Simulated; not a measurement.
# Phonons of GaAs (F-43m) against volume

Aim: how do the optical modes of GaAs (F-43m) move with volume?

Main program and level: unnamed code; DFT r2SCAN, scalar-relativistic, plane waves, PAW; PAW set soft_1.

### 1. The structure

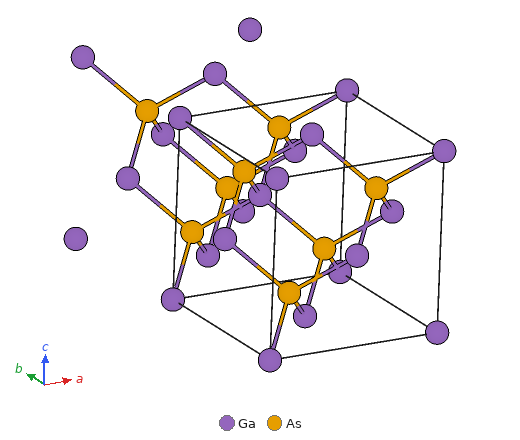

The cell as given, slightly off an axis (gallium purple, arsenic orange). 1×2×1 cells are drawn. This picture shows the conventional cell, with its axes. Bonds to atoms that aren't drawn are left out. Some periodic images of atoms are drawn too.

### 2. Bringing the structure to rest

Harmonic phonons are second derivatives at a point where the forces vanish, and they are wanted at zero stress, so atoms and cell are relaxed first.

Contents of input.yaml:

```yaml
crystal:
  lattice:
    - [0.0, 2.82685, 2.82685]
    - [2.82685, 0.0, 2.82685]
    - [2.82685, 2.82685, 0.0]
  atoms:
    - { symbol: Ga, position: [0.0, 0.0, 0.0] }
    - { symbol: As, position: [0.75, 0.75, 0.75] }
kpoints:
  mp_grid: { grid: [8, 8, 8] }
hamiltonian:
  xc: r2scan
  pseudopotentials: { kind: paw, paw: { folder: soft_1 } }
scf:
  occupations: { method: gaussian, width: 0.02 }
output:
  forces: true
  stress: true
  eigenvalues: true
  write_density: true
  write_potential: true
  elf: true
  volumetric_format: npy
relax:
  adjacent_minimum: "off"
  f_tol: 0.005
  max_steps: 80
  cell: { stress_tol: 0.05 }
```

Started as:

```bash
$ dft run input.yaml --threads 4 --pin off --max-ram 10240MiB --backend cpu --events-out ev --progress --plain --runs-dir out
```

Numbers of over 12 decimals in the logs are rounded to 6 here.

The log of the run:

```text
Engine: dft, x86_64-unknown-linux-gnu
Pseudopotentials: kind: paw
Pseudopotential: Ga, paw, valence charge 13, recommended cutoff 500 eV (meta_gga), soft_1/Ga.paw
Pseudopotential: As, paw, valence charge 15, recommended cutoff 500 eV (meta_gga), soft_1/As.paw
Functional definition: r2SCAN
  parameter k0 = 0.174
  parameter k1 = 0.065
  parameter a1 = 4.9479
  exchange = r2scan_x(k0 = k0, k1 = k1, a1 = a1)
  correlation = r2scan_c
Crystal: 2 atoms, lattice volume = 45.179 Å³
Basis set: ecut = 500 eV, 1139 PW (Γ), exchange–correlation on 120×120×120 points (64 copies of the dense FFT grid, shifted against one another)
Bands: 18, of which v1, the nominal top of the filled ones, is band 14 counted from 1 (13 counted from 0)
Symmetry: 24 space group operations
Space group: F-43m (ITA 216), of the structure as read, at distance tolerance 3.6e-5 Å
k-points: 29 of 512 (time reversal used)
Non-local potential: Ga, projectors of the file, l = 0: 2, l = 1: 2, l = 2: 3, l = 3: 1
Non-local potential: As, projectors of the file, l = 0: 2, l = 1: 2, l = 2: 3, l = 3: 1
PAW form: soft (Blöchl's): semilocal exchange-correlation on the pseudo side does not see the compensation charge
PAW frozen core: Ga, regenerated for the run's functional (the file was generated under x = pbe(κ = 0.804, μ = 0.219515), c = pbe(β = 0.066725))
PAW frozen core: As, regenerated for the run's functional (the file was generated under x = pbe(κ = 0.804, μ = 0.219515), c = pbe(β = 0.066725))
PAW one-centre angular grid: Ga, 590 points (default); XC on 160 Gauss nodes
PAW one-centre angular grid: As, 590 points (default); XC on 160 Gauss nodes
Initial density: superposition of atomic densities (chi_scale 0.1, normalization cell, long waves kept (reshape's long-wave potential 0.00 eV rms))
Initial wavefunctions: pseudopotential atomic-orbital guess
Functional: x = r2scan, c = r2scan; τ floored in thin density (d = 2e-4 eV/Å³)
iter 1 solved again at ethr=2.01e-3 eV; its pass at ethr=3.10e-3 eV (dr2=5.64e-1 eV) is discarded
SCF iter   1: F=—  HF=-8655.767531 eV  |F-HF|=—  |Δ(HF+E_count)|=         —  Δρ=4.91e-2  dr2=5.68e-1  dr2_τ=5.62e-3  ethr=2.01e-3  ⟨swp⟩=1.0  Hψ=3221  notcnv=0
preconditioner: auto → none  [insulator: Δε(μ)=0.838 eV  Ē_g=16.585 eV  σ=0.020 eV  W_gap=1.00  n_scr=14 (ndim 8)  ℏωp=23.4 eV  f_vac=0.001  D(μ)=0.00/eV (n_scr^D=0)  ε∞_Penn≈3.0]
SCF iter   2: F=—  HF=-8655.765377 eV  |F-HF|=—  |Δ(HF+E_count)|=   2.15e-3  Δρ=2.15e-2  dr2=1.07e-1  dr2_τ=6.55e-4  ethr=2.01e-3  ⟨swp⟩=3.2  Hψ=907  notcnv=0
SCF iter   3: F=—  HF=-8655.780334 eV  |F-HF|=—  |Δ(HF+E_count)|=   1.50e-2  Δρ=7.27e-3  dr2=1.34e-2  dr2_τ=1.45e-4  ethr=3.81e-4  ⟨swp⟩=2.1  Hψ=901  notcnv=0
SCF iter   4: F=—  HF=-8655.769662 eV  |F-HF|=—  |Δ(HF+E_count)|=   1.07e-2  Δρ=7.92e-4  dr2=1.08e-4  dr2_τ=3.74e-6  ethr=4.80e-5  ⟨swp⟩=3.0  Hψ=979  notcnv=0
SCF iter   5: F=—  HF=-8655.769703 eV  |F-HF|=—  |Δ(HF+E_count)|=   4.05e-5  Δρ=3.02e-4  dr2=1.63e-5  dr2_τ=4.97e-7  ethr=3.85e-7  ⟨swp⟩=2.0  Hψ=928  notcnv=0
SCF iter   6: F=—  HF=-8655.769711 eV  |F-HF|=—  |Δ(HF+E_count)|=   8.32e-6  Δρ=5.51e-5  dr2=6.17e-7  dr2_τ=1.02e-8  ethr=5.81e-8  ⟨swp⟩=2.4  Hψ=878  notcnv=0
SCF iter   7: F=-8655.769712 eV  HF=-8655.769712 eV  |F-HF|=1.74e-8  |Δ(HF+E_count)|=   5.18e-7  Δρ=8.86e-6  dr2=2.84e-8  dr2_τ=8.73e-10  ethr=3.57e-10  ⟨swp⟩=9.3  Hψ=3937  notcnv=0
SCF 1 converged in 7 iterations: F = -8655.769712 eV  dr2 = 2.84e-8
  greatest PAW one-centre occupation: 0.999 electrons in one spin orbital (limit 2), on the As atom at site 1 (counted from 0), in its partial waves of l = 2
relax step   1: F+E_penalty+E_count = -8655.76971176 eV  Δ(F+E_penalty+E_count) = +0.000e0 eV  max|allowed force component| = 6.505e-18 eV/Å  Δτ_max = 0.0000 Å  P = +0.454 GPa  Ω = 45.179 Å³  (7 SCF iters, dr2 threshold 1.00e-7 eV, accepted)
Crystal: 2 atoms, lattice volume = 45.420 Å³
Initial density: handed on by an earlier stage of this run
Initial wavefunctions: those handed on with the density
iter 1 solved again at ethr=1.13e-7 eV; its pass at ethr=3.10e-3 eV (dr2=3.17e-5 eV) is discarded
SCF iter   1: F=—  HF=-8655.769790 eV  |F-HF|=—  |Δ(HF+E_count)|=         —  Δρ=2.14e-4  dr2=2.99e-5  dr2_τ=4.77e-5  ethr=1.13e-7  ⟨swp⟩=2.1  Hψ=3001  notcnv=0
preconditioner: auto → none  [insulator: Δε(μ)=0.984 eV  Ē_g=16.177 eV  σ=0.020 eV  W_gap=1.00  n_scr=14 (ndim 8)  ℏωp=23.4 eV  f_vac=0.084  D(μ)=0.00/eV (n_scr^D=0)  ε∞_Penn≈3.1]
SCF iter   2: F=—  HF=-8655.770038 eV  |F-HF|=—  |Δ(HF+E_count)|=   2.47e-4  Δρ=1.47e-4  dr2=1.27e-5  dr2_τ=7.17e-8  ethr=1.07e-7  ⟨swp⟩=2.0  Hψ=803  notcnv=0
SCF iter   3: F=—  HF=-8655.770036 eV  |F-HF|=—  |Δ(HF+E_count)|=   1.22e-6  Δρ=6.94e-5  dr2=1.58e-6  dr2_τ=3.26e-8  ethr=4.52e-8  ⟨swp⟩=2.0  Hψ=783  notcnv=0
SCF iter   4: F=-8655.770036 eV  HF=-8655.770036 eV  |F-HF|=8.95e-8  |Δ(HF+E_count)|=   1.26e-7  Δρ=2.00e-5  dr2=1.86e-7  dr2_τ=3.81e-9  ethr=7.14e-10  ⟨swp⟩=6.2  Hψ=3377  notcnv=0
SCF 2 converged in 4 iterations: F = -8655.770036 eV  dr2 = 1.86e-7
relax step   2: F+E_penalty+E_count = -8655.77003640 eV  Δ(F+E_penalty+E_count) = -3.246e-4 eV  max|allowed force component| = 5.855e-18 eV/Å  Δτ_max = 0.0000 Å  P = +0.060 GPa  Ω = 45.420 Å³  energy of the carried Pulay correction = -6.063e-5 eV  (4 SCF iters, dr2 threshold 2.00e-7 eV, accepted)
Crystal: 2 atoms, lattice volume = 45.457 Å³
iter 1 solved again at ethr=3.94e-9 eV; its pass at ethr=3.10e-3 eV (dr2=1.10e-6 eV) is discarded
SCF iter   1: F=—  HF=-8655.770029 eV  |F-HF|=—  |Δ(HF+E_count)|=         —  Δρ=3.94e-5  dr2=1.02e-6  dr2_τ=1.11e-6  ethr=3.94e-9  ⟨swp⟩=2.0  Hψ=2990  notcnv=0
preconditioner: auto → none  [insulator: Δε(μ)=0.971 eV  Ē_g=16.177 eV  σ=0.020 eV  W_gap=1.00  n_scr=14 (ndim 8)  ℏωp=23.4 eV  f_vac=0.083  D(μ)=0.00/eV (n_scr^D=0)  ε∞_Penn≈3.1]
SCF iter   2: F=—  HF=-8655.770034 eV  |F-HF|=—  |Δ(HF+E_count)|=   5.42e-6  Δρ=2.22e-5  dr2=2.67e-7  dr2_τ=2.56e-9  ethr=3.64e-9  ⟨swp⟩=2.0  Hψ=783  notcnv=0
SCF iter   3: F=—  HF=-8655.770034 eV  |F-HF|=—  |Δ(HF+E_count)|=   1.19e-8  Δρ=1.22e-5  dr2=4.77e-8  dr2_τ=7.49e-10  ethr=9.54e-10  ⟨swp⟩=2.0  Hψ=783  notcnv=0
SCF iter   4: F=-8655.770034 eV  HF=-8655.770034 eV  |F-HF|=1.81e-9  |Δ(HF+E_count)|=   2.17e-8  Δρ=3.94e-6  dr2=3.78e-9  dr2_τ=1.07e-10  ethr=3.25e-11  ⟨swp⟩=5.0  Hψ=2973  notcnv=0
SCF 3 converged in 4 iterations: F = -8655.770034 eV  dr2 = 3.78e-9
relax step   3: F+E_penalty+E_count = -8655.77003419 eV  Δ(F+E_penalty+E_count) = +2.208e-6 eV  max|allowed force component| = 1.348e-17 eV/Å  Δτ_max = 0.0000 Å  P = +0.001 GPa  Ω = 45.457 Å³  energy of the carried Pulay correction = -6.996e-5 eV  (4 SCF iters, dr2 threshold 9.11e-9 eV, accepted)
Initial wavefunctions: pseudopotential atomic-orbital guess (no wavefunctions were taken with the density)
iter 1 solved again at ethr=8.93e-8 eV; its pass at ethr=3.10e-3 eV (dr2=2.50e-5 eV) is discarded
SCF iter   1: F=—  HF=-8655.770116 eV  |F-HF|=—  |Δ(HF+E_count)|=         —  Δρ=1.17e-5  dr2=2.36e-8  dr2_τ=6.10e-9  ethr=8.93e-8  ⟨swp⟩=3.0  Hψ=3878  notcnv=0
preconditioner: auto → none  [insulator: Δε(μ)=0.970 eV  Ē_g=16.178 eV  σ=0.020 eV  W_gap=1.00  n_scr=14 (ndim 8)  ℏωp=23.4 eV  f_vac=0.083  D(μ)=0.00/eV (n_scr^D=0)  ε∞_Penn≈3.1]
SCF iter   2: F=—  HF=-8655.770116 eV  |F-HF|=—  |Δ(HF+E_count)|=   6.41e-7  Δρ=5.68e-6  dr2=5.60e-9  dr2_τ=1.96e-10  ethr=8.43e-11  ⟨swp⟩=2.0  Hψ=927  notcnv=0
SCF iter   3: F=—  HF=-8655.770116 eV  |F-HF|=—  |Δ(HF+E_count)|=   4.25e-9  Δρ=7.53e-7  dr2=1.96e-10  dr2_τ=5.68e-12  ethr=2.00e-11  ⟨swp⟩=2.0  Hψ=650  notcnv=0
SCF iter   4: F=—  HF=-8655.770116 eV  |F-HF|=—  |Δ(HF+E_count)|=  1.13e-10  Δρ=3.02e-7  dr2=2.39e-11  dr2_τ=2.81e-13  ethr=1.00e-12  ⟨swp⟩=6.0  Hψ=2347  notcnv=0
SCF iter   5: F=-8655.770116 eV  HF=-8655.770116 eV  |F-HF|=1.82e-12  |Δ(HF+E_count)|=  1.27e-11  Δρ=6.95e-8  dr2=3.65e-12  dr2_τ=2.21e-14  ethr=1.00e-12  ⟨swp⟩=5.3  Hψ=2135  notcnv=0
SCF 4 converged in 5 iterations: F = -8655.770116 eV  dr2 = 3.65e-12
relax step   4: F+E_penalty+E_count = -8655.77011574 eV  Δ(F+E_penalty+E_count) = -8.155e-5 eV  max|allowed force component| = 1.279e-17 eV/Å  Δτ_max = 0.0000 Å  P = +0.002 GPa  Ω = 45.457 Å³  stress off target by 1.94e-3 GPa  SCF on the basis re-selected at this cell (its energy is not comparable with the rows above)  (5 SCF iters)
basis re-selected at this cell: Δ(F+E_penalty+E_count) = -8.155e-5 eV, ΔP = +0.001 GPa vs the last step (what re-selecting the basis moved, of the pressure what is left beyond the Pulay correction that the steps carried, after the strain that the cell walked since its last selection, with what the two solves' SCF thresholds leave and, on support functions, any second-order correction that the steps lacked; it is no m [...]
SCF converged after 5 iterations
Free energy (F): -8655.770116 eV
Harris-Foulkes:  -8655.770116 eV  (|F-HF|=1.82e-12)
Internal energy: -8655.770116 eV  (E = F + TS)
E sigma→0 (E₀):  -8655.770116 eV
Fermi energy:    8.079623 eV
--- Per-component energies (eV) ---
  E_band       = -340.435047
  E_kinetic    = 208.812153
  E_local      = -3669.955225  (includes V_loc(G=0)·N_el)
  E_nonlocal   = -484.143706
  E_hartree    = 2139.627813
  E_xc         = -123.549484
  E_vxc        = -135.917371  (∫ρ·V_xc dr)
  E_paw        = -4031.241080  (= ΣΔE_a)
  E_vpaw       = -545.611572  (= ΣTr[D̂ρ^β])
  E_aug_tail   = 0.000052  (compensation charges beyond the density's cutoff)
  E_vtau       = 7.125010  (kinetic-family band-sum trace: ∫τ·v_τ [+ j·A + Jᵃ·Aᵃ] dr)
  E_ewald      = -2693.210179
  E_core_change = -2.110460  (= ΣΔE_core)
  E_smearing   = -0.000000  (= −TS)
  E_closure    = -0.000000  (closes the sum)
  Σ components = -8655.770116   (vs F -8655.770116, Δ=0.00e0)
--- Forces (eV/Å), atoms counted from 1 ---
  atom   1  Ga    -0.00000000    -0.00000000    -0.00000000
  atom   2  As     0.00000000     0.00000000     0.00000000
  max |Σ_I F_I| component: 2.07e-17 eV/Å
--- Stress (GPa, compression-positive) ---
        0.001944      -0.000000      -0.000000
        0.000000       0.001944       0.000000
        0.000000       0.000000       0.001944
  P = ⅓ Tr σ = 0.0019 GPa (0.019 kbar)
--- Band table (eV; the first three rows and the last of 29) ---
  k-point 0: bands = [... 10 lower, -5.5645, 7.5945, 7.5945, 7.5945, 8.5643, 11.6458, 11.6458, 11.6458]
  k-point 1: bands = [... 10 lower, -5.3736, 5.6877, 7.3545, 7.3545, 9.5535, 12.0043, 12.0043, 12.1603]
  k-point 2: bands = [... 10 lower, -4.8423, 3.4219, 6.9004, 6.9004, 9.4111, 12.5442, 12.5442, 14.0293]
  k-point 28: bands = [... 10 lower, -2.9086, 0.8395, 3.9840, 4.1918, 12.6009, 12.6619, 13.4951, 14.0879]
--- Relaxed structure (3 steps of the walk, 3 accepted, 1 SCFs on fresh bases) ---
  F+E_penalty+E_count = -8655.77011574 eV   max|allowed force component| = 1.279e-17 eV/Å   (the final SCF, on the basis selected at the relaxed cell)
  cell:  # Å, volume = 45.4574 Å³
    - [0, 2.832641, 2.832641]
    - [2.832641, 0, 2.832641]
    - [2.832641, 2.832641, 0]
  atoms:
    - { symbol: Ga, position: [0, 0, 0] }
    - { symbol: As, position: [0.75, 0.75, 0.75] }
```

Wall time 2.2 s (4 threads of AMD EPYC 9B45 (Zen 5), shared host); peak memory 0.54 GiB; 7.6 s of CPU time.

Relaxation path:

| step | energy less that of the first step (eV) | largest force component (eV/Å) | pressure (GPa) | volume (Å³) |
| --- | --- | --- | --- | --- |
| 1 | 0.0000 | 0.0000 | 0.45 | 45.18 |
| 2 | -0.0003 | 0.0000 | 0.06 | 45.42 |
| 3 | -0.0003 | 0.0000 | 0.00 | 45.46 |
| 4* | -0.0004 | 0.0000 | 0.00 | 45.46 |

Relaxation steps marked * repeat the geometry before them on a plane-wave basis chosen anew for their cell, so energy and pressure can jump there.

Forces are held to the 24 operations that the run works with; a distortion that breaks them can't arise in this run.

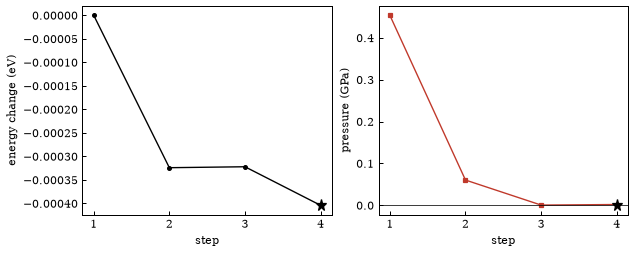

Energy and pressure along the relaxation. Stars mark steps on a basis chosen anew.

| conventional cell, symmetrised | before | after | change |
| --- | --- | --- | --- |
| a (Å) | 5.654 | 5.665 | +0.2 % |
| b (Å) | 5.654 | 5.665 | +0.2 % |
| c (Å) | 5.654 | 5.665 | +0.2 % |
| volume (Å³/atom) | 22.59 | 22.73 | +0.6 % |

The relaxed structure:

```cif
data_structure
_symmetry_space_group_name_H-M 'P 1'
_symmetry_Int_Tables_number 1
_cell_length_a 4.0060
_cell_length_b 4.0060
_cell_length_c 4.0060
_cell_angle_alpha 60.000
_cell_angle_beta 60.000
_cell_angle_gamma 60.000
_cell_volume 45.46
loop_
_atom_site_label
_atom_site_type_symbol
_atom_site_fract_x
_atom_site_fract_y
_atom_site_fract_z
_atom_site_occupancy
Ga1 Ga 0.00000 0.00000 0.00000 1
As2 As 0.75000 0.75000 0.75000 1
```

Numbers from this step:

| Item | Value |
| --- | --- |
| pressure | 0.001944 GPa |
| gap on the k-mesh | 0.9699 eV |
| volume per atom | 22.73 Å³ |

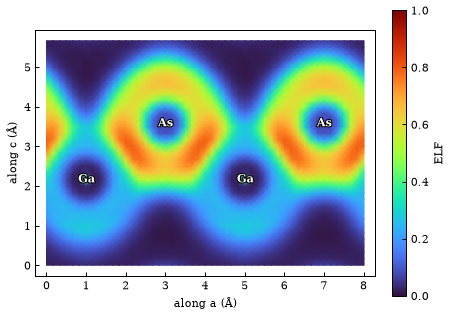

ELF in the ac plane of a cell with a along [110], b along [-110] and c along [001] of the cube at fractional y = 0.000, with atoms of Ga and As within 0.2 Å of it. It is the smooth field of the valence electrons, not physical close to the nuclei. The map starts off the cell's origin, so that atoms lie inside it.

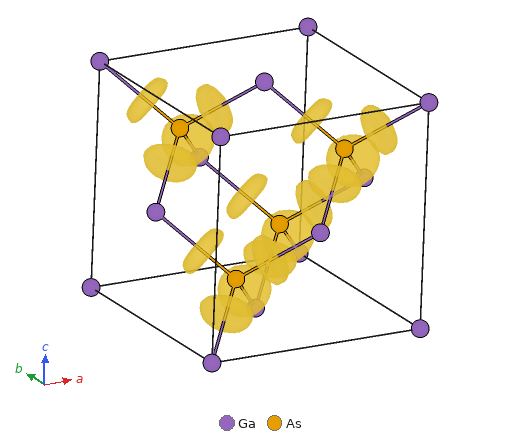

Surface of ELF = 0.71. Bonds to atoms that aren't drawn are left out.

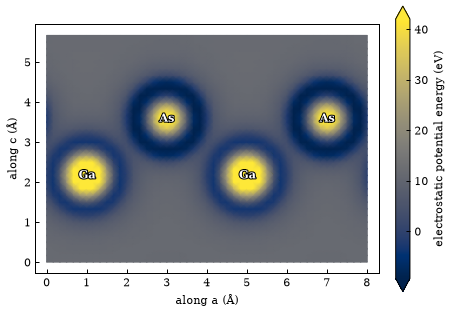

Electrostatic potential energy in the ac plane of a cell with a along [110], b along [-110] and c along [001] of the cube at fractional y = 0.000, with atoms of Ga and As within 0.2 Å of it. With pseudopotentials it is smooth inside the atoms' cores, unlike the true potential. The map starts off the cell's origin, so that atoms lie inside it.

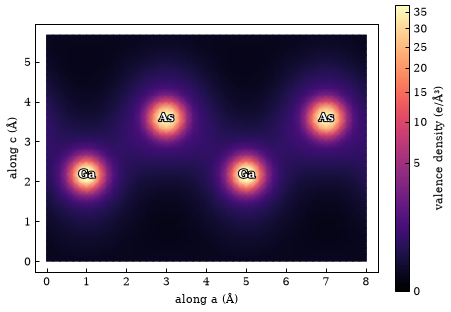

Valence density in the ac plane of a cell with a along [110], b along [-110] and c along [001] of the cube at fractional y = 0.000, with atoms of Ga and As within 0.2 Å of it. It is the smooth field of the valence electrons, not physical close to the nuclei. The map starts off the cell's origin, so that atoms lie inside it. The colour scale is stretched toward low values.

In this step the volume went from 22.59 to 22.73 Å³/atom.

### 3. Tight relaxation

A first tight relaxation and response on 8×8×8 k points, not shown, drew a warning on the mesh, so the tight relaxation is repeated on 16×16×16 points.

Contents of input.yaml:

```yaml
crystal:
  lattice:
    - [0.0, 2.8326413966, 2.8326413966]
    - [2.8326413966, 0.0, 2.8326413966]
    - [2.8326413966, 2.8326413966, 0.0]
  atoms:
    - { symbol: Ga, position: [0.0, 0.0, 0.0] }
    - { symbol: As, position: [0.75, 0.75, 0.75] }
kpoints:
  mp_grid: { grid: [16, 16, 16] }
hamiltonian:
  xc: r2scan
  pseudopotentials: { kind: paw, paw: { folder: soft_1 } }
scf:
  occupations: { method: fixed }
output:
  forces: true
  stress: true
  eigenvalues: true
relax:
  adjacent_minimum: "off"
  f_tol: 0.001
  max_steps: 60
  cell: { stress_tol: 0.01 }
```

The log of the run:

```text
[...]
Crystal: 2 atoms, lattice volume = 45.457 Å³
Basis set: ecut = 500 eV, 1139 PW (Γ), exchange–correlation on 120×120×120 points (64 copies of the dense FFT grid, shifted against one another)
Bands: 18, of which v1, the nominal top of the filled ones, is band 14 counted from 1 (13 counted from 0)
Symmetry: 24 space group operations
[...]
k-point 144: bands = [... 10 lower, -2.9137, 0.8363, 3.9804, 4.1884, 12.5948, 12.6574, 13.4899, 14.0837]
--- Relaxed structure (2 steps of the walk, 2 accepted, 1 SCFs on fresh bases) ---
[...]
cell:  # Å, volume = 45.4696 Å³
    - [0, 2.832894, 2.832894]
    - [2.832894, 0, 2.832894]
    - [2.832894, 2.832894, 0]
  atoms:
    - { symbol: Ga, position: [0, 0, 0] }
    - { symbol: As, position: [0.750000, 0.750000, 0.750000] }
[key lines of the parts left out:]
SCF converged after 5 iterations
Free energy (F): -8655.773798 eV
Fermi energy:    7.589201 eV
P = ⅓ Tr σ = 0.0030 GPa (0.030 kbar)
```

Elapsed: 5.5 s, on 4 threads; peak memory 0.68 GiB.

Little changed from the start: no atom moved by 0.005 Å and no cell edge by 0.1 %.

This step gave:

- pressure: 0.003000 GPa
- gap on the k-mesh: 0.9680 eV

The forces vanish by symmetry and the pressure is 0.003 GPa, within the tolerances set. The cell now holds 22.73 Å³/atom.

(Part 1 of 3 ends here.)

[Logs are printed without paths, hosts, clocks, repeated set-up lines and the standing remarks that a program may print on its own settings, such as how far it seeks lower states.]

[Hosts, paths, dates, database ids (printed as entryN), source tags and the programs' standing remarks are cut or masked in the printed files.]
